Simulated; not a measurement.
# HoF2: from a guess to a relaxed structure, part 2 of 4

Where does this trial cell of HoF2 go when cell and atoms are let free?

DFT PBE, scalar-relativistic, plane waves, PAW; 4f electrons in the core of a trivalent norm-conserving potential.

### 3 A loose first relaxation

Input file input.yaml:

```yaml
crystal:
  lattice:
    - [-3.39218611, 3.39218611, 2.77411749]
    - [3.39218611, -3.39218611, 2.77411749]
    - [3.39218611, 3.39218611, -2.77411749]
  atoms:
    - { symbol: Ho, position: [0.25, 0.25, 0.0] }
    - { symbol: Ho, position: [0.75, 0.75, 0.0] }
    - { symbol: F, position: [0.6661942, 0.8338058, 0.5] }
    - { symbol: F, position: [0.3338058, 0.1661942, 0.5] }
    - { symbol: F, position: [0.1661942, 0.6661942, 0.8323884] }
    - { symbol: F, position: [0.8338058, 0.3338058, 0.1676116] }
basis:
  ecutwfc: 690
kpoints:
  mp_grid: { grid: [4, 4, 4] }
hamiltonian:
  xc: pbe
  pseudopotentials:
    kind: paw
    paw: { Ho: "pseudopotentials/pbe/nc/lanthanide_3plus/Ho.nc.paw" }
scf:
  occupations: { method: gaussian, width: 0.1 }
  lower_state_search: "off"
output:
  forces: true
  stress: true
  eigenvalues: true
relax:
  adjacent_minimum: "off"
  f_tol: 0.04
  max_steps: 70
  cell: { stress_tol: 0.4 }
```

Launch:

```console
$ dft run input.yaml --threads 1 --pin off --max-ram 2560MiB --backend cpu --events-out ev --progress --plain --runs-dir out
```

Output:

```text
Warning: RAYON_NUM_THREADS=1 ignored (pool sized by the plan → 1); use --threads N
Ho: read from a norm-conserving record beside PAW files; such a site has no one-centre terms, and under a hybrid no exact exchange with its core (scaled_semilocal), whatever hamiltonian.pseudopotentials.frozen_core_exchange says
Engine: dft, aarch64-unknown-linux-gnu
Pseudopotentials: kind: paw
Pseudopotential: Ho, nc, valence charge 11, recommended cutoff 680.284656 eV (normal), <dir>
Pseudopotential: F, paw, valence charge 7, recommended cutoff 420 eV (normal), F.paw
Functional definition: PBE
  parameter kappa = 0.804
  parameter beta = 0.06672455060314922
  exchange = pbe_x(kappa = kappa, mu = beta*pi^2/3)
  correlation = pbe_c(beta = beta)
Crystal: 6 atoms, lattice volume = 127.686 Å³
Basis set: ecut = 690 eV, 5279 PW (Γ), exchange–correlation on 96×96×96 points (8 copies of the dense FFT grid, shifted against one another)
Bands: 31, of which v1, the nominal top of the filled ones, is band 25 counted from 1 (24 counted from 0)
Symmetry: 16 space group operations
Space group: I4/mcm (ITA 140), of the structure as read, at distance tolerance 5.0e-5 Å
k-points: 13 of 64
Non-local potential: Ho, projectors of the file, l = 0: 2, l = 1: 2, l = 2: 2, l = 3: 1
Non-local potential: F, projectors of the file, l = 0: 2, l = 1: 2, l = 2: 1
PAW form: soft (Blöchl's): semilocal exchange-correlation on the pseudo side does not see the compensation charge
PAW one-centre angular grid: F, 110 points (default); XC on 64 Gauss nodes
Initial density: superposition of atomic densities (chi_scale 0.1, normalization cell, long waves kept (reshape's long-wave potential 0.07 eV rms))
Initial wavefunctions: pseudopotential atomic-orbital guess
Functional: x = pbe(κ = 0.804, μ = 0.2195149727645171), c = pbe(β = 0.06672455060314922)
SCF iter   1: F=—  HF=-5654.648581 eV  |F-HF|=—  |Δ(HF+E_count)|=         —  Δρ=3.06e-1  dr2=1.68e2  ethr=3.10e-3  ⟨swp⟩=6.2  Hψ=1885  notcnv=0
preconditioner: auto → LDOS  [metal: Δε(μ)=0.027 eV  Ē_g=6.963 eV  σ=0.100 eV  W_gap=0.15  n_scr=18 (ndim 8)  ℏωp=19.2 eV  f_vac=0.058  D(μ)=7.78/eV (n_scr^D=70)  β→1.0]
SCF iter   2: F=—  HF=-5640.295187 eV  |F-HF|=—  |Δ(HF+E_count)|=    1.44e1  Δρ=1.21e-1  dr2=6.97e0  ethr=3.10e-3  ⟨swp⟩=4.1  Hψ=1174  notcnv=0  defer=10
SCF iter   3: F=—  HF=-5638.967547 eV  |F-HF|=—  |Δ(HF+E_count)|=    1.33e0  Δρ=2.22e-2  dr2=4.12e-1  ethr=3.10e-3  ⟨swp⟩=4.2  Hψ=1020  notcnv=0  defer=10
SCF iter   4: F=—  HF=-5639.021649 eV  |F-HF|=—  |Δ(HF+E_count)|=   5.41e-2  Δρ=7.98e-3  dr2=7.38e-2  ethr=8.24e-4  ⟨swp⟩=3.0  Hψ=906  notcnv=0  defer=13
SCF iter   5: F=—  HF=-5639.036741 eV  |F-HF|=—  |Δ(HF+E_count)|=   1.51e-2  Δρ=5.76e-3  dr2=4.92e-2  ethr=1.48e-4  ⟨swp⟩=2.6  Hψ=749  notcnv=0  defer=13
SCF iter   6: F=—  HF=-5639.028485 eV  |F-HF|=—  |Δ(HF+E_count)|=   8.26e-3  Δρ=2.68e-3  dr2=1.60e-2  ethr=9.84e-5  ⟨swp⟩=1.6  Hψ=441  notcnv=0  defer=13
SCF iter   7: F=—  HF=-5639.023995 eV  |F-HF|=—  |Δ(HF+E_count)|=   4.49e-3  Δρ=9.04e-4  dr2=1.51e-3  ethr=3.21e-5  ⟨swp⟩=2.0  Hψ=629  notcnv=0  defer=13
SCF iter   8: F=—  HF=-5639.023596 eV  |F-HF|=—  |Δ(HF+E_count)|=   3.99e-4  Δρ=6.35e-5  dr2=9.72e-6  ethr=3.01e-6  ⟨swp⟩=2.1  Hψ=693  notcnv=0  defer=13
SCF iter   9: F=—  HF=-5639.023765 eV  |F-HF|=—  |Δ(HF+E_count)|=   1.69e-4  Δρ=3.56e-5  dr2=7.44e-7  ethr=1.94e-8  ⟨swp⟩=2.8  Hψ=784  notcnv=0  defer=13
SCF iter  10: F=-5639.023765 eV  HF=-5639.023765 eV  |F-HF|=1.22e-8  |Δ(HF+E_count)|=   1.14e-7  Δρ=6.18e-6  dr2=3.85e-8  ethr=2.00e-10  ⟨swp⟩=12.7  Hψ=2720  notcnv=0
SCF 1 converged in 10 iterations: F = -5639.023765 eV  dr2 = 3.85e-8
relax step   1: F+E_penalty+E_count = -5639.02376500 eV  Δ(F+E_penalty+E_count) = +0.000e0 eV  max|allowed force component| = 8.203e-1 eV/Å  Δτ_max = 0.0000 Å  P = -11.471 GPa  Ω = 127.686 Å³  (10 SCF iters, dr2 threshold 1.00e-7 eV, accepted)
Crystal: 6 atoms, lattice volume = 117.965 Å³
Basis set: ecut = 690 eV, 4913 PW (Γ), exchange–correlation on 96×96×96 points (8 copies of the dense FFT grid, shifted against one another)
Initial density: handed on by an earlier stage of this run
Initial wavefunctions: those handed on with the density
iter 1 solved again at ethr=6.55e-4 eV; its pass at ethr=3.10e-3 eV (dr2=3.27e-1 eV) is discarded
SCF iter   1: F=—  HF=-5641.093436 eV  |F-HF|=—  |Δ(HF+E_count)|=         —  Δρ=1.80e-2  dr2=3.31e-1  ethr=6.55e-4  ⟨swp⟩=1.4  Hψ=2760  notcnv=0
preconditioner: auto → LDOS  [metal: Δε(μ)=0.054 eV  Ē_g=6.760 eV  σ=0.100 eV  W_gap=0.29  n_scr=18 (ndim 8)  ℏωp=17.4 eV  f_vac=0.107  D(μ)=3.17/eV (n_scr^D=16)  β→1.0]
SCF iter   2: F=—  HF=-5641.143140 eV  |F-HF|=—  |Δ(HF+E_count)|=   4.97e-2  Δρ=2.76e-2  dr2=5.90e-1  ethr=6.55e-4  ⟨swp⟩=3.9  Hψ=963  notcnv=0  defer=1
SCF iter   3: F=—  HF=-5640.996251 eV  |F-HF|=—  |Δ(HF+E_count)|=   1.47e-1  Δρ=4.44e-3  dr2=1.71e-2  ethr=6.55e-4  ⟨swp⟩=2.2  Hψ=769  notcnv=0  defer=6
SCF iter   4: F=—  HF=-5640.992721 eV  |F-HF|=—  |Δ(HF+E_count)|=   3.53e-3  Δρ=1.87e-3  dr2=3.62e-3  ethr=3.42e-5  ⟨swp⟩=2.1  Hψ=671  notcnv=0  defer=6
SCF iter   5: F=—  HF=-5640.992164 eV  |F-HF|=—  |Δ(HF+E_count)|=   5.57e-4  Δρ=7.43e-4  dr2=3.97e-4  ethr=7.23e-6  ⟨swp⟩=2.3  Hψ=724  notcnv=0  defer=6
SCF iter   6: F=—  HF=-5640.992335 eV  |F-HF|=—  |Δ(HF+E_count)|=   1.72e-4  Δρ=1.47e-4  dr2=1.62e-5  ethr=7.93e-7  ⟨swp⟩=2.3  Hψ=754  notcnv=0  defer=6
SCF iter   7: F=—  HF=-5640.992342 eV  |F-HF|=—  |Δ(HF+E_count)|=   6.44e-6  Δρ=3.49e-5  dr2=1.09e-6  ethr=3.24e-8  ⟨swp⟩=2.3  Hψ=790  notcnv=0  defer=6
SCF iter   8: F=-5640.992342 eV  HF=-5640.992342 eV  |F-HF|=2.96e-9  |Δ(HF+E_count)|=   5.18e-7  Δρ=5.89e-6  dr2=2.21e-8  ethr=1.20e-9  ⟨swp⟩=10.1  Hψ=2257  notcnv=0
SCF 2 converged in 8 iterations: F = -5640.992342 eV  dr2 = 2.21e-8
relax step   2: F+E_penalty+E_count = -5640.99234208 eV  Δ(F+E_penalty+E_count) = -1.969e0 eV  max|allowed force component| = 6.318e-1 eV/Å  Δτ_max = 0.0874 Å  P = -11.471 GPa  Ω = 117.965 Å³  energy of the carried Pulay correction = +3.084e-4 eV  (8 SCF iters, dr2 threshold 6.00e-7 eV, accepted)
Crystal: 6 atoms, lattice volume = 106.359 Å³
Basis set: ecut = 690 eV, 4377 PW (Γ), exchange–correlation on 96×96×96 points (8 copies of the dense FFT grid, shifted against one another)
iter 1 solved again at ethr=8.38e-4 eV; its pass at ethr=3.10e-3 eV (dr2=4.19e-1 eV) is discarded
SCF iter   1: F=—  HF=-5642.537775 eV  |F-HF|=—  |Δ(HF+E_count)|=         —  Δρ=1.80e-2  dr2=4.25e-1  ethr=8.38e-4  ⟨swp⟩=1.2  Hψ=2774  notcnv=0
preconditioner: auto → LDOS  [metal: Δε(μ)=0.040 eV  Ē_g=7.644 eV  σ=0.100 eV  W_gap=0.21  n_scr=18 (ndim 8)  ℏωp=18.4 eV  f_vac=0.087  D(μ)=3.74/eV (n_scr^D=18)  β→1.0]
SCF iter   2: F=—  HF=-5642.600946 eV  |F-HF|=—  |Δ(HF+E_count)|=   6.32e-2  Δρ=3.32e-2  dr2=7.50e-1  ethr=8.38e-4  ⟨swp⟩=4.3  Hψ=1036  notcnv=0
SCF iter   3: F=—  HF=-5642.421330 eV  |F-HF|=—  |Δ(HF+E_count)|=   1.80e-1  Δρ=9.27e-3  dr2=6.29e-2  ethr=8.38e-4  ⟨swp⟩=2.2  Hψ=711  notcnv=0  defer=7
SCF iter   4: F=—  HF=-5642.405061 eV  |F-HF|=—  |Δ(HF+E_count)|=   1.63e-2  Δρ=1.77e-3  dr2=3.64e-3  ethr=1.26e-4  ⟨swp⟩=2.0  Hψ=739  notcnv=0  defer=10
SCF iter   5: F=—  HF=-5642.404091 eV  |F-HF|=—  |Δ(HF+E_count)|=   9.71e-4  Δρ=5.76e-4  dr2=2.67e-4  ethr=7.28e-6  ⟨swp⟩=2.5  Hψ=721  notcnv=0  defer=10
SCF iter   6: F=—  HF=-5642.404267 eV  |F-HF|=—  |Δ(HF+E_count)|=   1.76e-4  Δρ=1.40e-4  dr2=1.89e-5  ethr=5.33e-7  ⟨swp⟩=2.4  Hψ=775  notcnv=0  defer=10
SCF iter   7: F=-5642.404268 eV  HF=-5642.404268 eV  |F-HF|=4.23e-7  |Δ(HF+E_count)|=   5.51e-7  Δρ=2.82e-5  dr2=4.76e-7  ethr=1.20e-9  ⟨swp⟩=10.1  Hψ=2669  notcnv=0
SCF 3 converged in 7 iterations: F = -5642.404268 eV  dr2 = 4.76e-7
relax step   3: F+E_penalty+E_count = -5642.40426801 eV  Δ(F+E_penalty+E_count) = -1.412e0 eV  max|allowed force component| = 4.798e-1 eV/Å  Δτ_max = 0.0657 Å  P = -9.527 GPa  Ω = 106.359 Å³  energy of the carried Pulay correction = +7.102e-4 eV  (7 SCF iters, dr2 threshold 6.00e-7 eV, accepted)
[... from here on, the SCF cycles and remarks between the steps are left out ...]
relax step   4: F+E_penalty+E_count = -5643.41006927 eV  Δ(F+E_penalty+E_count) = -1.006e0 eV  max|allowed force component| = 3.150e-1 eV/Å  Δτ_max = 0.0613 Å  P = -5.253 GPa  Ω = 95.253 Å³  energy of the carried Pulay correction = +1.134e-3 eV  (7 SCF iters, dr2 threshold 6.00e-7 eV, accepted)
relax step   5: F+E_penalty+E_count = -5643.89108187 eV  Δ(F+E_penalty+E_count) = -4.810e-1 eV  max|allowed force component| = 1.327e-1 eV/Å  Δτ_max = 0.0642 Å  P = +0.314 GPa  Ω = 86.215 Å³  energy of the carried Pulay correction = +1.512e-3 eV  (7 SCF iters, dr2 threshold 6.00e-7 eV, accepted)
relax step   6: F+E_penalty+E_count = -5643.92906235 eV  Δ(F+E_penalty+E_count) = -3.798e-2 eV  max|allowed force component| = 1.075e-1 eV/Å  Δτ_max = 0.0569 Å  P = -0.258 GPa  Ω = 86.353 Å³  energy of the carried Pulay correction = +1.506e-3 eV  (6 SCF iters, dr2 threshold 6.00e-7 eV, accepted)
relax step   7: F+E_penalty+E_count = -5643.98796805 eV  Δ(F+E_penalty+E_count) = -5.891e-2 eV  max|allowed force component| = 7.616e-2 eV/Å  Δτ_max = 0.1501 Å  P = -0.925 GPa  Ω = 86.658 Å³  energy of the carried Pulay correction = +1.492e-3 eV  (7 SCF iters, dr2 threshold 6.00e-7 eV, accepted)
relax step   8: F+E_penalty+E_count = -5644.05418459 eV  Δ(F+E_penalty+E_count) = -6.622e-2 eV  max|allowed force component| = 4.499e-2 eV/Å  Δτ_max = 0.1958 Å  P = +0.253 GPa  Ω = 84.488 Å³  energy of the carried Pulay correction = +1.587e-3 eV  (7 SCF iters, dr2 threshold 6.00e-7 eV, accepted)
relax step   9: F+E_penalty+E_count = -5644.08265164 eV  Δ(F+E_penalty+E_count) = -2.847e-2 eV  max|allowed force component| = 2.519e-2 eV/Å  Δτ_max = 0.0633 Å  P = -0.053 GPa  Ω = 84.026 Å³  energy of the carried Pulay correction = +1.608e-3 eV  (7 SCF iters, dr2 threshold 6.00e-7 eV, accepted)
relax step  10: F+E_penalty+E_count = -5644.10049852 eV  Δ(F+E_penalty+E_count) = -1.785e-2 eV  max|allowed force component| = 9.605e-3 eV/Å  Δτ_max = 0.0825 Å  P = +0.092 GPa  Ω = 81.940 Å³  energy of the carried Pulay correction = +1.701e-3 eV  (6 SCF iters, dr2 threshold 6.00e-7 eV, accepted)
relax step  11: F+E_penalty+E_count = -5644.10863731 eV  Δ(F+E_penalty+E_count) = -8.139e-3 eV  max|allowed force component| = 3.518e-4 eV/Å  Δτ_max = 0.0240 Å  P = -0.376 GPa  Ω = 82.696 Å³  energy of the carried Pulay correction = +1.667e-3 eV  (6 SCF iters, dr2 threshold 6.00e-7 eV, accepted)
relax step  12: F+E_penalty+E_count = -5644.10485636 eV  Δ(F+E_penalty+E_count) = +3.781e-3 eV  max|allowed force component| = 8.797e-3 eV/Å  Δτ_max = 0.0229 Å  P = +0.899 GPa  Ω = 82.061 Å³  energy of the carried Pulay correction = +1.696e-3 eV  (6 SCF iters, dr2 threshold 6.00e-7 eV, rejected (line search))
relax step  13: F+E_penalty+E_count = -5644.10950612 eV  Δ(F+E_penalty+E_count) = -8.688e-4 eV  max|allowed force component| = 2.038e-5 eV/Å  Δτ_max = 0.0009 Å  P = +0.193 GPa  Ω = 82.317 Å³  energy of the carried Pulay correction = +1.684e-3 eV  (8 SCF iters, accepted)
Basis set: ecut = 690 eV, 3405 PW (Γ), exchange–correlation on 90×90×90 points (8 copies of the dense FFT grid, shifted against one another)
Initial wavefunctions: pseudopotential atomic-orbital guess (no wavefunctions were taken with the density)
iter 1 solved again at ethr=2.11e-8 eV; its pass at ethr=3.10e-3 eV (dr2=1.06e-5 eV) is discarded
SCF iter   1: F=—  HF=-5644.107278 eV  |F-HF|=—  |Δ(HF+E_count)|=         —  Δρ=4.41e-4  dr2=9.16e-6  ethr=2.11e-8  ⟨swp⟩=4.5  Hψ=3229  notcnv=0
preconditioner: auto → Resta (q_TF=auto, 2.511 Å⁻¹)  ε∞=5.3  [insulator: Δε(μ)=0.372 eV  Ē_g=10.053 eV  σ=0.100 eV  W_gap=0.91  n_scr=18 (ndim 8)  ℏωp=20.9 eV  f_vac=0.019  D(μ)=0.81/eV (n_scr^D=0)  ε∞_Penn≈5.3]
SCF iter   2: F=—  HF=-5644.107374 eV  |F-HF|=—  |Δ(HF+E_count)|=   9.59e-5  Δρ=2.27e-4  dr2=2.47e-6  ethr=1.83e-8  ⟨swp⟩=1.5  Hψ=500  notcnv=0
SCF iter   3: F=—  HF=-5644.107497 eV  |F-HF|=—  |Δ(HF+E_count)|=   1.24e-4  Δρ=8.11e-6  dr2=3.18e-8  ethr=4.93e-9  ⟨swp⟩=2.0  Hψ=703  notcnv=0
SCF iter   4: F=-5644.107497 eV  HF=-5644.107497 eV  |F-HF|=1.30e-9  |Δ(HF+E_count)|=   9.62e-9  Δρ=2.83e-6  dr2=2.69e-9  ethr=7.68e-12  ⟨swp⟩=8.2  Hψ=2197  notcnv=0
SCF 14 converged in 4 iterations: F = -5644.107497 eV  dr2 = 2.69e-9
relax step  14: F+E_penalty+E_count = -5644.10749709 eV  Δ(F+E_penalty+E_count) = +2.009e-3 eV  max|allowed force component| = 2.076e-5 eV/Å  Δτ_max = 0.0000 Å  P = +0.233 GPa  Ω = 82.317 Å³  stress off target by 2.83e-1 GPa  SCF on the basis re-selected at this cell (its energy is not comparable with the rows above)  (4 SCF iters)
basis re-selected at this cell: Δ(F+E_penalty+E_count) = +2.009e-3 eV, ΔP = +0.040 GPa vs the last step (what re-selecting the basis moved, of the pressure what is left beyond the Pulay correction that the steps carried, after the strain that the cell walked since its last selection, with what the two solves' SCF thresholds leave and, on support functions, any second-order correction that the steps lacked; it is no measure of the basis error at this ecutwfc). The dense FFT grid was sized anew with the basis: this SCF ran on 45×45×45 points, the steps before it on 48×48×48, so part of this shift can come from that change (see relax.cell in the input reference). This SCF's stress stands 2.83e-1 GPa from its target on what of the cell is left free (relax.cell.stress_tol is 4.00e-1 GPa) and its largest allowed force component is 2.08e-5 eV/Å (relax.f_tol is 4.00e-2 eV/Å): within both
SCF converged after 4 iterations
Free energy (F): -5644.107497 eV
Harris-Foulkes:  -5644.107497 eV  (|F-HF|=1.30e-9)
Internal energy: -5644.103443 eV  (E = F + TS)
E sigma→0 (E₀):  -5644.105470 eV
Entropy (-TS):   -0.004054 eV (-0.676 meV/atom)
Fermi energy:    12.701366 eV
--- Per-component energies (eV) ---
  E_band       = -312.041024
  E_kinetic    = 1425.122039
  E_local      = -3281.530861  (includes V_loc(G=0)·N_el)
  E_nonlocal   = 322.651668
  E_hartree    = 1154.068961
  E_xc         = -925.951399
  E_vxc        = -821.904070  (∫ρ·V_xc dr)
  E_paw        = -802.419737  (= ΣΔE_a)
  E_vpaw       = -264.517791  (= ΣTr[D̂ρ^β])
  E_aug_tail   = 0.000756  (compensation charges beyond the density's cutoff)
  E_ewald      = -3536.044872
  E_smearing   = -0.004054  (= −TS)
  E_closure    = -0.000000  (closes the sum)
  Σ components = -5644.107497   (vs F -5644.107497, Δ=0.00e0)
--- Forces (eV/Å), atoms counted from 1 ---
  atom   1  Ho     0.00000000     0.00000000    -0.00000000
  atom   2  Ho     0.00000000     0.00000000     0.00000000
  atom   3  F      0.00002076    -0.00002076     0.00000000
  atom   4  F     -0.00002076     0.00002076     0.00000000
  atom   5  F     -0.00002076    -0.00002076     0.00000000
  atom   6  F      0.00002076     0.00002076    -0.00000000
  max |Σ_I F_I| component: 6.78e-21 eV/Å
--- Stress (GPa, compression-positive) ---
        0.283341      -0.000000      -0.000000
       -0.000000       0.283341       0.000000
        0.000000      -0.000000       0.131028
  P = ⅓ Tr σ = 0.2326 GPa (2.326 kbar)
--- Band table (eV; the first three rows and the last of 13) ---
  k-point 0: bands = ["-38.5674", "-38.4488", "-14.9076", "-14.4656", "-14.4656", "-14.1441", "-14.0190", "-13.5124", "-13.5124", "-13.4287", "-13.4287", "-12.8484", "3.2666", "3.4739", "3.5598", "3.5598", "3.9168", "3.9168", "4.2938", "4.5661", "5.0134", "5.3172", "5.3172", "5.9593", "9.9761", "11.3687", "12.0101", "13.2560", "14.4151", "14.4151", "14.9033"]
  k-point 1: bands = ["-38.5603", "-38.4544", "-15.2996", "-15.1813", "-14.4780", "-14.4773", "-13.5252", "-13.4153", "-13.3630", "-13.1346", "-12.8256", "-12.6241", "3.2454", "3.2551", "3.2844", "3.6428", "3.7308", "3.8799", "4.0651", "4.4625", "4.4824", "4.7236", "4.9567", "5.5476", "10.8008", "12.3093", "12.9797", "14.0438", "14.6577", "14.7463", "15.7047"]
  k-point 2: bands = ["-38.5532", "-38.4600", "-15.6599", "-15.5166", "-14.5220", "-14.4890", "-13.5380", "-13.4017", "-13.2077", "-12.8025", "-12.6220", "-12.1383", "2.6809", "2.8667", "2.9198", "3.7751", "3.8451", "4.1323", "4.1830", "4.2986", "4.3736", "4.4249", "4.4482", "4.7354", "11.8502", "13.6569", "14.0918", "14.6107", "14.8994", "15.1360", "15.5853"]
  k-point 12: bands = ["-38.5392", "-38.4714", "-16.1868", "-15.6220", "-15.6220", "-13.9851", "-13.2268", "-13.2268", "-12.7572", "-12.1267", "-12.1267", "-12.1176", "1.5974", "2.2607", "2.3987", "2.3987", "2.5377", "2.9161", "3.8073", "3.8073", "4.6425", "5.3354", "5.3354", "5.8906", "13.2358", "13.4406", "13.9518", "15.7198", "16.0769", "17.4808", "17.4808"]
--- Relaxed structure (13 steps of the walk, 12 accepted, 1 SCFs on fresh bases) ---
  F+E_penalty+E_count = -5644.10749709 eV   max|allowed force component| = 2.076e-5 eV/Å   (the final SCF, on the basis selected at the relaxed cell)
  cell:  # Å, volume = 82.3168 Å³
    - [-2.584853325174508, 2.5848533251745076, 3.0800436646304745]
    - [2.584853325174508, -2.5848533251745076, 3.0800436646304745]
    - [2.584853325174508, 2.5848533251745076, -3.0800436646304745]
  atoms:
    - { symbol: Ho, position: [0.25, 0.25, 8.523134343282476e-19] }
    - { symbol: Ho, position: [0.7500000000000002, 0.7500000000000002, 8.523134343282474e-19] }
    - { symbol: F, position: [0.7500053827693998, 0.7499946172306002, 0.5] }
    - { symbol: F, position: [0.2499946172306001, 0.25000538276939993, 0.5] }
    - { symbol: F, position: [0.2500053827694, 0.7500053827693998, 1.0000107655388] }
    - { symbol: F, position: [0.7499946172306005, 0.24999461723060018, -1.076553879980624e-5] }
```

Run time: 1.7 min. Hardware: 1 thread of Arm Neoverse V1, shared host; peak memory 0.44 GiB.

The steps of the relaxation:

```
step  energy from step 1 (eV/cell)  largest force component (eV/Å)  pressure (GPa)  volume (Å³)
   1                        0.0000                          0.8203          -11.47       127.69
   2                       -1.9686                          0.6318          -11.47       117.96
   3                       -3.3805                          0.4798           -9.53       106.36
   4                       -4.3863                          0.3150           -5.25        95.25
   5                       -4.8673                          0.1327            0.31        86.22
   6                       -4.9053                          0.1075           -0.26        86.35
   7                       -4.9642                          0.0762           -0.93        86.66
   8                       -5.0304                          0.0450            0.25        84.49
   9                       -5.0589                          0.0252           -0.05        84.03
  10                       -5.0767                          0.0096            0.09        81.94
  11                       -5.0849                          0.0004           -0.38        82.70
  12                       -5.0811                          0.0088            0.90        82.06
  13                       -5.0857                          0.0000            0.19        82.32
  14                       -5.0837                          0.0000            0.23        82.32
```

Step 1 is the start. Step 14 repeats the geometry before it on a plane-wave basis chosen anew for that cell, so its energy need not be comparable with the rows above. Step 12 was tried and not accepted.

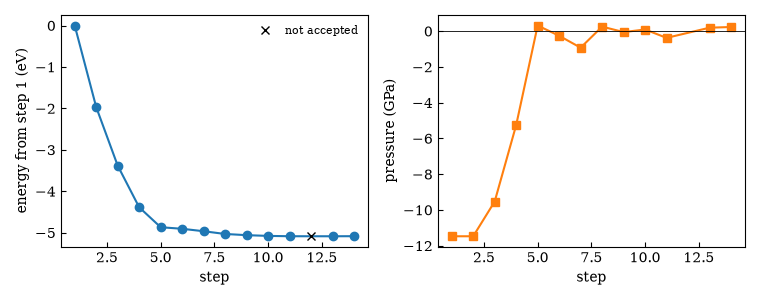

Energy and pressure along the relaxation.

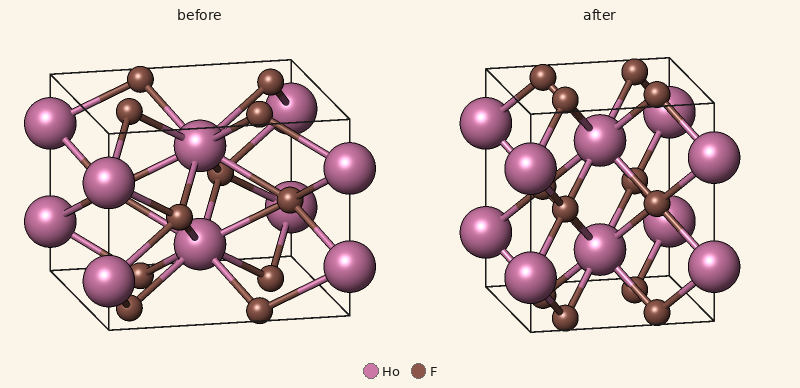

The structure before (left) and after (right) the relaxation, drawn at the same scale.

Lengths and angles in the start's conventional setting:

|  | before | after | change |
| --- | --- | --- | --- |
| a (Å) | 6.784 | 5.170 | -23.8 % |
| b (Å) | 6.784 | 5.170 | -23.8 % |
| c (Å) | 5.548 | 6.160 | +11.0 % |
| volume (Å³/atom) | 21.28 | 13.72 | -35.5 % |
| shortest distance (Å) | 2.774 | 2.390 | -13.8 % |
| space group (0.01 Å) | I4/mcm | P4/mmm | changed |

(Part 2 of 4 ends here.)
